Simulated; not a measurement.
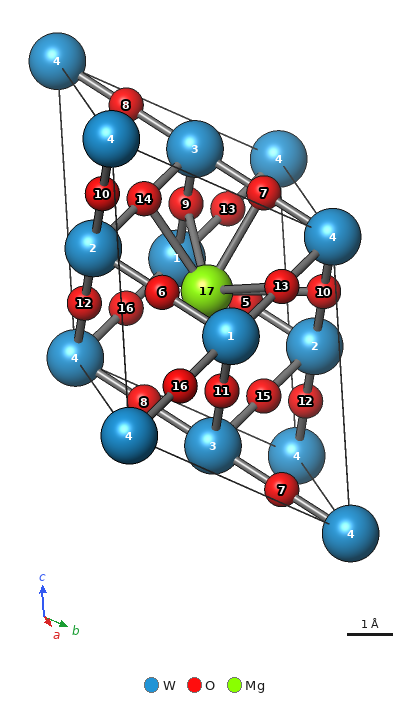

*The input geometry (ball-and-stick view of the cell of the calculation, seen slightly off an axis; atoms are numbered from 1 in the order of the input).*

MgW$_{4}$O$_{12}$ (charge +2): geometry relaxation (part 1 of 3)

The run: geometry relaxation of MgW$_{4}$O$_{12}$ (defect cell, 17 atoms in the cell, total charge +2). Method and program: DFT PBE, scalar-relativistic, plane waves, PAW, no spin polarisation.

The structure derives from a Materials Project entry. It belongs to a series of runs on one base structure; here: Mg interstitial, charge +2, atoms relaxed. Figures and captions count atoms from 1; the log counts them from 0 in places.

**Input**
```yaml
crystal:
  lattice:
    - [-3.8261309343, 3.8261309343, 3.8261309343]
    - [3.8261309343, -3.8261309343, 3.8261309343]
    - [3.8261309343, 3.8261309343, -3.8261309343]
  atoms:
    - { symbol: W, position: [0.0, 0.5, 0.5] }
    - { symbol: W, position: [0.5, 0.0, 0.5] }
    - { symbol: W, position: [0.5, 0.5, 0.0] }
    - { symbol: W, position: [0.0, 0.0, 0.0] }
    - { symbol: O, position: [0.25, 0.75, 0.5] }
    - { symbol: O, position: [0.75, 0.25, 0.5] }
    - { symbol: O, position: [0.75, 0.75, 0.0] }
    - { symbol: O, position: [0.25, 0.25, 0.0] }
    - { symbol: O, position: [0.25, 0.5, 0.75] }
    - { symbol: O, position: [0.75, 0.0, 0.75] }
    - { symbol: O, position: [0.75, 0.5, 0.25] }
    - { symbol: O, position: [0.25, 0.0, 0.25] }
    - { symbol: O, position: [0.0, 0.75, 0.75] }
    - { symbol: O, position: [0.5, 0.25, 0.75] }
    - { symbol: O, position: [0.5, 0.75, 0.25] }
    - { symbol: O, position: [0.0, 0.25, 0.25] }
    - { symbol: Mg, position: [0.5145660704, 0.5128254244, 0.5302720905] }
total_charge: 2
basis:
  ecutwfc: 420
  xc_grid: 2
kpoints:
  mp_grid: { grid: [3, 3, 3], shift: [0.0, 0.0, 0.0] }
hamiltonian:
  xc: pbe
scf:
  occupations: { method: gaussian, width: 0.02 }
output:
  forces: true
  stress: false
  eigenvalues: true
  write_density: true
  write_potential: true
  elf: true
  volumetric_format: npy
relax:
  adjacent_minimum: "off"
  f_tol: 0.02
  max_steps: 60
```

Command:
```bash
dft run input.yaml --threads 4 --pin off --max-ram 10240MiB --backend cpu --events-out ev --progress --plain --runs-dir out
```

**The program's output**
```
Engine: dft, x86_64-unknown-linux-gnu
Pseudopotentials: kind: paw
Pseudopotential: W, paw, valence charge 14, recommended cutoff 420 eV (normal), W.paw
Pseudopotential: O, paw, valence charge 6, recommended cutoff 420 eV (normal), O.paw
Pseudopotential: Mg, paw, valence charge 10, recommended cutoff 420 eV (normal), Mg.paw
Functional definition: PBE
  parameter kappa = 0.804
  parameter beta = 0.06672455060314922
  exchange = pbe_x(kappa = kappa, mu = beta*pi^2/3)
  correlation = pbe_c(beta = beta)
Crystal: 17 atoms, lattice volume = 224.047 Å³
Basis set: ecut = 420 eV, 4321 PW (Γ), exchange–correlation on 90×90×90 points (8 copies of the dense FFT grid, shifted against one another)
Bands: 85, of which v1, the nominal top of the filled ones, is band 68 counted from 1 (67 counted from 0)
Symmetry: 1 space group operations
Space group: P1 (ITA 1), of the structure as read, at distance tolerance 6.1e-5 Å
k-points: 14 of 27 (time reversal used)
Non-local potential: W, projectors of the file, l = 0: 3, l = 1: 2, l = 2: 2, l = 3: 1
Non-local potential: O, projectors of the file, l = 0: 2, l = 1: 2, l = 2: 1
Non-local potential: Mg, projectors of the file, l = 0: 3, l = 1: 2, l = 2: 1
PAW form: soft (Blöchl's): semilocal exchange-correlation on the pseudo side does not see the compensation charge
PAW one-centre angular grid: W, 590 points (default); XC on 64 Gauss nodes
PAW one-centre angular grid: O, 110 points (default); XC on 64 Gauss nodes
PAW one-centre angular grid: Mg, 110 points (default); XC on 64 Gauss nodes
Initial density: superposition of atomic densities (neutral atoms scaled as one to the charged cell's electrons: chi_scale 0, normalization atom), corrected by the library's trained network
Initial wavefunctions: pseudopotential atomic-orbital guess
Functional: x = pbe(κ = 0.804, μ = 0.2195149727645171), c = pbe(β = 0.06672455060314922)
SCF iter   1: F=—  HF=-50295.870310 eV  |F-HF|=—  |Δ(HF+E_count)|=         —  Δρ=2.70e-2  dr2=1.12e0  ethr=1.77e-3  ⟨swp⟩=6.1  Hψ=4445  notcnv=0  defer=76
preconditioner: auto → Resta (q_TF=auto, 2.510 Å⁻¹)  ε∞=5.8  [insulator: Δε(μ)=0.633 eV  Ē_g=11.095 eV  σ=0.020 eV  W_gap=1.00  n_scr=54 (ndim 8)  ℏωp=24.3 eV  f_vac=0.159  D(μ)=0.00/eV (n_scr^D=0)  ε∞_Penn≈5.8]
SCF iter   2: F=—  HF=-50295.521415 eV  |F-HF|=—  |Δ(HF+E_count)|=   3.49e-1  Δρ=1.01e-2  dr2=2.66e-1  ethr=8.26e-4  ⟨swp⟩=2.0  Hψ=1908  notcnv=0  defer=132
SCF iter   3: F=—  HF=-50295.456359 eV  |F-HF|=—  |Δ(HF+E_count)|=   6.51e-2  Δρ=6.00e-3  dr2=7.93e-2  ethr=1.95e-4  ⟨swp⟩=2.0  Hψ=2046  notcnv=0  defer=132
SCF iter   4: F=—  HF=-50295.438730 eV  |F-HF|=—  |Δ(HF+E_count)|=   1.76e-2  Δρ=1.54e-3  dr2=6.95e-3  ethr=5.83e-5  ⟨swp⟩=2.0  Hψ=1668  notcnv=0  defer=132
SCF iter   5: F=—  HF=-50295.437661 eV  |F-HF|=—  |Δ(HF+E_count)|=   1.07e-3  Δρ=3.97e-4  dr2=5.93e-4  ethr=5.11e-6  ⟨swp⟩=2.0  Hψ=2124  notcnv=0  defer=132
SCF iter   6: F=—  HF=-50295.437820 eV  |F-HF|=—  |Δ(HF+E_count)|=   1.60e-4  Δρ=5.33e-4  dr2=6.01e-4  ethr=4.36e-7  ⟨swp⟩=2.0  Hψ=1797  notcnv=0  defer=132
SCF iter   7: F=—  HF=-50295.437717 eV  |F-HF|=—  |Δ(HF+E_count)|=   1.03e-4  Δρ=1.15e-4  dr2=3.12e-5  ethr=4.36e-7  ⟨swp⟩=2.0  Hψ=1716  notcnv=0  defer=132
SCF iter   8: F=-50295.437709 eV  HF=-50295.437711 eV  |F-HF|=2.10e-6  |Δ(HF+E_count)|=   5.48e-6  Δρ=2.81e-5  dr2=2.20e-6  ethr=7.35e-9  ⟨swp⟩=19.2  Hψ=12433  notcnv=0
SCF 1 converged in 8 iterations: F = -50295.437709 eV  dr2 = 2.20e-6
  greatest PAW one-centre occupation: 1.000 electrons in one spin orbital (limit 2), on the Mg atom at site 16 (counted from 0), in its partial waves of l = 0
relax step   1: F+E_penalty+E_count = -50295.43770929 eV  Δ(F+E_penalty+E_count) = +0.000e0 eV  max|allowed force component| = 6.474e-1 eV/Å  Δτ_max = 0.0000 Å  (8 SCF iters, dr2 threshold 1.00e-5 eV, accepted)
Initial density: handed on by an earlier stage of this run
Initial wavefunctions: those handed on with the density
iter 1 solved again at ethr=1.72e-4 eV; its pass at ethr=3.10e-3 eV (dr2=2.34e-1 eV) is discarded
SCF iter   1: F=—  HF=-50295.781837 eV  |F-HF|=—  |Δ(HF+E_count)|=         —  Δρ=9.36e-3  dr2=2.38e-1  ethr=1.72e-4  ⟨swp⟩=1.9  Hψ=3738  notcnv=0  defer=129
preconditioner: auto → Resta (q_TF=auto, 2.510 Å⁻¹)  ε∞=5.7  [insulator: Δε(μ)=0.696 eV  Ē_g=11.200 eV  σ=0.020 eV  W_gap=1.00  n_scr=54 (ndim 8)  ℏωp=24.3 eV  f_vac=0.179  D(μ)=0.00/eV (n_scr^D=0)  ε∞_Penn≈5.7]
SCF iter   2: F=—  HF=-50295.720393 eV  |F-HF|=—  |Δ(HF+E_count)|=   6.14e-2  Δρ=4.40e-3  dr2=6.21e-2  ethr=1.72e-4  ⟨swp⟩=2.5  Hψ=1675  notcnv=0  defer=129
SCF iter   3: F=—  HF=-50295.703671 eV  |F-HF|=—  |Δ(HF+E_count)|=   1.67e-2  Δρ=2.90e-3  dr2=2.09e-2  ethr=4.57e-5  ⟨swp⟩=2.8  Hψ=1793  notcnv=0  defer=132
SCF iter   4: F=—  HF=-50295.698718 eV  |F-HF|=—  |Δ(HF+E_count)|=   4.95e-3  Δρ=5.87e-4  dr2=8.08e-4  ethr=1.54e-5  ⟨swp⟩=2.0  Hψ=1764  notcnv=0  defer=132
SCF iter   5: F=—  HF=-50295.698537 eV  |F-HF|=—  |Δ(HF+E_count)|=   1.81e-4  Δρ=1.48e-4  dr2=7.61e-5  ethr=5.94e-7  ⟨swp⟩=2.0  Hψ=1885  notcnv=0  defer=132
SCF iter   6: F=—  HF=-50295.698545 eV  |F-HF|=—  |Δ(HF+E_count)|=   7.76e-6  Δρ=2.10e-4  dr2=9.90e-5  ethr=1.93e-8  ⟨swp⟩=19.9  Hψ=13330  notcnv=0
SCF iter   7: F=-50295.698527 eV  HF=-50295.698528 eV  |F-HF|=1.14e-6  |Δ(HF+E_count)|=   1.71e-5  Δρ=2.99e-5  dr2=2.36e-6  ethr=1.93e-8  ⟨swp⟩=12.0  Hψ=10411  notcnv=0
SCF 2 converged in 7 iterations: F = -50295.698527 eV  dr2 = 2.36e-6
[... from here on the iterations of each SCF are left out, up to the last one ...]
relax step   2: F+E_penalty+E_count = -50295.69852681 eV  Δ(F+E_penalty+E_count) = -2.608e-1 eV  max|allowed force component| = 1.695e-1 eV/Å  Δτ_max = 0.0808 Å  (7 SCF iters, dr2 threshold 2.62e-5 eV, accepted)
preconditioner: auto → Resta (q_TF=auto, 2.510 Å⁻¹)  ε∞=5.7  [insulator: Δε(μ)=0.624 eV  Ē_g=11.171 eV  σ=0.020 eV  W_gap=1.00  n_scr=54 (ndim 8)  ℏωp=24.3 eV  f_vac=0.177  D(μ)=0.00/eV (n_scr^D=0)  ε∞_Penn≈5.7]
SCF 3 converged in 7 iterations: F = -50295.712829 eV  dr2 = 3.53e-7
relax step   3: F+E_penalty+E_count = -50295.71282903 eV  Δ(F+E_penalty+E_count) = -1.430e-2 eV  max|allowed force component| = 1.667e-1 eV/Å  Δτ_max = 0.0341 Å  (7 SCF iters, dr2 threshold 1.80e-6 eV, accepted)
preconditioner: auto → Resta (q_TF=auto, 2.510 Å⁻¹)  ε∞=5.7  [insulator: Δε(μ)=0.631 eV  Ē_g=11.191 eV  σ=0.020 eV  W_gap=1.00  n_scr=54 (ndim 8)  ℏωp=24.3 eV  f_vac=0.180  D(μ)=0.00/eV (n_scr^D=0)  ε∞_Penn≈5.7]
SCF 4 converged in 9 iterations: F = -50295.755789 eV  dr2 = 3.91e-7
relax step   4: F+E_penalty+E_count = -50295.75578933 eV  Δ(F+E_penalty+E_count) = -4.296e-2 eV  max|allowed force component| = 7.610e-1 eV/Å  Δτ_max = 0.1701 Å  (9 SCF iters, dr2 threshold 1.90e-6 eV, accepted)
preconditioner: auto → Resta (q_TF=auto, 2.510 Å⁻¹)  ε∞=5.7  [insulator: Δε(μ)=0.682 eV  Ē_g=11.220 eV  σ=0.020 eV  W_gap=1.00  n_scr=54 (ndim 8)  ℏωp=24.3 eV  f_vac=0.186  D(μ)=0.00/eV (n_scr^D=0)  ε∞_Penn≈5.7]
SCF 5 converged in 7 iterations: F = -50295.846771 eV  dr2 = 1.43e-5
relax step   5: F+E_penalty+E_count = -50295.84677056 eV  Δ(F+E_penalty+E_count) = -9.098e-2 eV  max|allowed force component| = 8.857e-1 eV/Å  Δτ_max = 0.1852 Å  (7 SCF iters, dr2 threshold 1.00e-4 eV, accepted)
preconditioner: auto → Resta (q_TF=auto, 2.510 Å⁻¹)  ε∞=5.7  [insulator: Δε(μ)=0.833 eV  Ē_g=11.267 eV  σ=0.020 eV  W_gap=1.00  n_scr=54 (ndim 8)  ℏωp=24.3 eV  f_vac=0.192  D(μ)=0.00/eV (n_scr^D=0)  ε∞_Penn≈5.7]
SCF 6 converged in 7 iterations: F = -50295.985947 eV  dr2 = 2.21e-5
relax step   6: F+E_penalty+E_count = -50295.98594663 eV  Δ(F+E_penalty+E_count) = -1.392e-1 eV  max|allowed force component| = 9.066e-1 eV/Å  Δτ_max = 0.2000 Å  (7 SCF iters, dr2 threshold 1.00e-4 eV, accepted)
preconditioner: auto → Resta (q_TF=auto, 2.510 Å⁻¹)  ε∞=5.6  [insulator: Δε(μ)=1.172 eV  Ē_g=11.377 eV  σ=0.020 eV  W_gap=1.00  n_scr=54 (ndim 8)  ℏωp=24.3 eV  f_vac=0.194  D(μ)=0.00/eV (n_scr^D=0)  ε∞_Penn≈5.6]
SCF 7 converged in 7 iterations: F = -50296.237729 eV  dr2 = 1.65e-5
relax step   7: F+E_penalty+E_count = -50296.23772896 eV  Δ(F+E_penalty+E_count) = -2.518e-1 eV  max|allowed force component| = 1.178e0 eV/Å  Δτ_max = 0.1849 Å  (7 SCF iters, dr2 threshold 1.00e-4 eV, accepted)
preconditioner: auto → Resta (q_TF=auto, 2.510 Å⁻¹)  ε∞=5.6  [insulator: Δε(μ)=1.410 eV  Ē_g=11.363 eV  σ=0.020 eV  W_gap=1.00  n_scr=54 (ndim 8)  ℏωp=24.3 eV  f_vac=0.183  D(μ)=0.00/eV (n_scr^D=0)  ε∞_Penn≈5.6]
SCF 8 converged in 8 iterations: F = -50296.614681 eV  dr2 = 1.57e-5
relax step   8: F+E_penalty+E_count = -50296.61468127 eV  Δ(F+E_penalty+E_count) = -3.770e-1 eV  max|allowed force component| = 7.800e-1 eV/Å  Δτ_max = 0.2000 Å  (8 SCF iters, dr2 threshold 1.00e-4 eV, accepted)
preconditioner: auto → Resta (q_TF=auto, 2.510 Å⁻¹)  ε∞=5.6  [insulator: Δε(μ)=1.774 eV  Ē_g=11.327 eV  σ=0.020 eV  W_gap=1.00  n_scr=54 (ndim 8)  ℏωp=24.3 eV  f_vac=0.173  D(μ)=0.00/eV (n_scr^D=0)  ε∞_Penn≈5.6]
SCF 9 converged in 7 iterations: F = -50296.859954 eV  dr2 = 1.97e-5
relax step   9: F+E_penalty+E_count = -50296.85995376 eV  Δ(F+E_penalty+E_count) = -2.453e-1 eV  max|allowed force component| = 6.753e-1 eV/Å  Δτ_max = 0.2000 Å  (7 SCF iters, dr2 threshold 1.00e-4 eV, accepted)
preconditioner: auto → Resta (q_TF=auto, 2.510 Å⁻¹)  ε∞=5.7  [insulator: Δε(μ)=1.860 eV  Ē_g=11.193 eV  σ=0.020 eV  W_gap=1.00  n_scr=54 (ndim 8)  ℏωp=24.3 eV  f_vac=0.161  D(μ)=0.00/eV (n_scr^D=0)  ε∞_Penn≈5.7]
SCF 10 converged in 8 iterations: F = -50296.971936 eV  dr2 = 1.41e-5
relax step  10: F+E_penalty+E_count = -50296.97193605 eV  Δ(F+E_penalty+E_count) = -1.120e-1 eV  max|allowed force component| = 9.306e-1 eV/Å  Δτ_max = 0.1951 Å  (8 SCF iters, dr2 threshold 1.00e-4 eV, accepted)
preconditioner: auto → Resta (q_TF=auto, 2.510 Å⁻¹)  ε∞=5.7  [insulator: Δε(μ)=2.296 eV  Ē_g=11.253 eV  σ=0.020 eV  W_gap=1.00  n_scr=54 (ndim 8)  ℏωp=24.3 eV  f_vac=0.154  D(μ)=0.00/eV (n_scr^D=0)  ε∞_Penn≈5.7]
SCF 11 converged in 7 iterations: F = -50297.053237 eV  dr2 = 1.87e-5
relax step  11: F+E_penalty+E_count = -50297.05323714 eV  Δ(F+E_penalty+E_count) = -8.130e-2 eV  max|allowed force component| = 8.740e-1 eV/Å  Δτ_max = 0.1541 Å  (7 SCF iters, dr2 threshold 1.00e-4 eV, accepted)
preconditioner: auto → Resta (q_TF=auto, 2.510 Å⁻¹)  ε∞=5.6  [insulator: Δε(μ)=2.153 eV  Ē_g=11.299 eV  σ=0.020 eV  W_gap=1.00  n_scr=54 (ndim 8)  ℏωp=24.3 eV  f_vac=0.165  D(μ)=0.00/eV (n_scr^D=0)  ε∞_Penn≈5.6]
SCF 12 converged in 8 iterations: F = -50297.081680 eV  dr2 = 1.27e-5
relax step  12: F+E_penalty+E_count = -50297.08168022 eV  Δ(F+E_penalty+E_count) = -2.844e-2 eV  max|allowed force component| = 3.357e-1 eV/Å  Δτ_max = 0.1871 Å  (8 SCF iters, dr2 threshold 1.00e-4 eV, accepted)
preconditioner: auto → Resta (q_TF=auto, 2.510 Å⁻¹)  ε∞=5.7  [insulator: Δε(μ)=2.033 eV  Ē_g=11.228 eV  σ=0.020 eV  W_gap=1.00  n_scr=54 (ndim 8)  ℏωp=24.3 eV  f_vac=0.159  D(μ)=0.00/eV (n_scr^D=0)  ε∞_Penn≈5.7]
SCF 13 converged in 7 iterations: F = -50297.102896 eV  dr2 = 1.59e-5
relax step  13: F+E_penalty+E_count = -50297.10289560 eV  Δ(F+E_penalty+E_count) = -2.122e-2 eV  max|allowed force component| = 2.516e-1 eV/Å  Δτ_max = 0.2000 Å  (7 SCF iters, dr2 threshold 1.66e-5 eV, accepted)
preconditioner: auto → Resta (q_TF=auto, 2.510 Å⁻¹)  ε∞=5.7  [insulator: Δε(μ)=2.109 eV  Ē_g=11.267 eV  σ=0.020 eV  W_gap=1.00  n_scr=54 (ndim 8)  ℏωp=24.3 eV  f_vac=0.162  D(μ)=0.00/eV (n_scr^D=0)  ε∞_Penn≈5.7]
SCF 14 converged in 7 iterations: F = -50297.113350 eV  dr2 = 2.04e-6
  Residual-converged pass: ⟨swp⟩=1.0  Hψ=1246  notcnv=0  max |occ|·‖R‖ = 7.1e-9 eV (tolerance 1.0e-8 eV)  dr2=2.04e-6  dr2_onsite=1.24e-7  max |Δocc| = 0.0e0
relax step  14: F+E_penalty+E_count = -50297.11335033 eV  Δ(F+E_penalty+E_count) = -1.045e-2 eV  max|allowed force component| = 6.989e-2 eV/Å  Δτ_max = 0.0870 Å  (7 SCF iters, dr2 threshold 9.34e-6 eV, accepted)
SCF iter   1: F=—  HF=-50297.117303 eV  |F-HF|=—  |Δ(HF+E_count)|=         —  Δρ=2.18e-3  dr2=8.55e-3  ethr=9.10e-5  ⟨swp⟩=2.8  Hψ=2086  notcnv=0  defer=167
preconditioner: auto → Resta (q_TF=auto, 2.510 Å⁻¹)  ε∞=5.7  [insulator: Δε(μ)=2.100 eV  Ē_g=11.254 eV  σ=0.020 eV  W_gap=1.00  n_scr=54 (ndim 8)  ℏωp=24.3 eV  f_vac=0.162  D(μ)=0.00/eV (n_scr^D=0)  ε∞_Penn≈5.7]
SCF iter   2: F=—  HF=-50297.115710 eV  |F-HF|=—  |Δ(HF+E_count)|=   1.59e-3  Δρ=1.23e-3  dr2=2.45e-3  ethr=6.29e-6  ⟨swp⟩=2.1  Hψ=1473  notcnv=0  defer=166
SCF iter   3: F=—  HF=-50297.115302 eV  |F-HF|=—  |Δ(HF+E_count)|=   4.08e-4  Δρ=7.76e-4  dr2=1.51e-3  ethr=1.80e-6  ⟨swp⟩=2.0  Hψ=1906  notcnv=0  defer=166
SCF iter   4: F=—  HF=-50297.115047 eV  |F-HF|=—  |Δ(HF+E_count)|=   2.55e-4  Δρ=1.42e-4  dr2=2.65e-5  ethr=1.11e-6  ⟨swp⟩=2.0  Hψ=1906  notcnv=0  defer=166
SCF iter   5: F=—  HF=-50297.114746 eV  |F-HF|=—  |Δ(HF+E_count)|=   3.01e-4  Δρ=1.15e-4  dr2=3.04e-5  ethr=1.94e-8  ⟨swp⟩=2.0  Hψ=1906  notcnv=0  defer=166
SCF iter   6: F=—  HF=-50297.114742 eV  |F-HF|=—  |Δ(HF+E_count)|=   4.31e-6  Δρ=1.88e-5  dr2=9.42e-7  ethr=1.94e-8  ⟨swp⟩=2.0  Hψ=1570  notcnv=0  defer=166
SCF iter   7: F=—  HF=-50297.114742 eV  |F-HF|=—  |Δ(HF+E_count)|=   2.49e-7  Δρ=1.25e-5  dr2=3.30e-7  ethr=6.93e-10  ⟨swp⟩=2.0  Hψ=1720  notcnv=0  defer=166
SCF iter   8: F=-50297.114742 eV  HF=-50297.114742 eV  |F-HF|=3.66e-8  |Δ(HF+E_count)|=   2.63e-9  Δρ=5.73e-6  dr2=7.39e-8  ethr=7.35e-11  ⟨swp⟩=14.6  Hψ=9450  notcnv=0
SCF 15 converged in 8 iterations: F = -50297.114742 eV  dr2 = 7.39e-8
relax step  15: F+E_penalty+E_count = -50297.11474217 eV  Δ(F+E_penalty+E_count) = -1.392e-3 eV  max|allowed force component| = 1.597e-2 eV/Å  Δτ_max = 0.0189 Å  (8 SCF iters, accepted)
```

Run time: the PBE relaxation behind this (17 atoms in its input) needed 4.3 min of wall time on 4 threads of Intel Xeon at 2.5 GHz (Skylake/Cascade Lake), with a peak memory of 0.86 GiB. The host was shared, so the time is rough. The program was a development build.
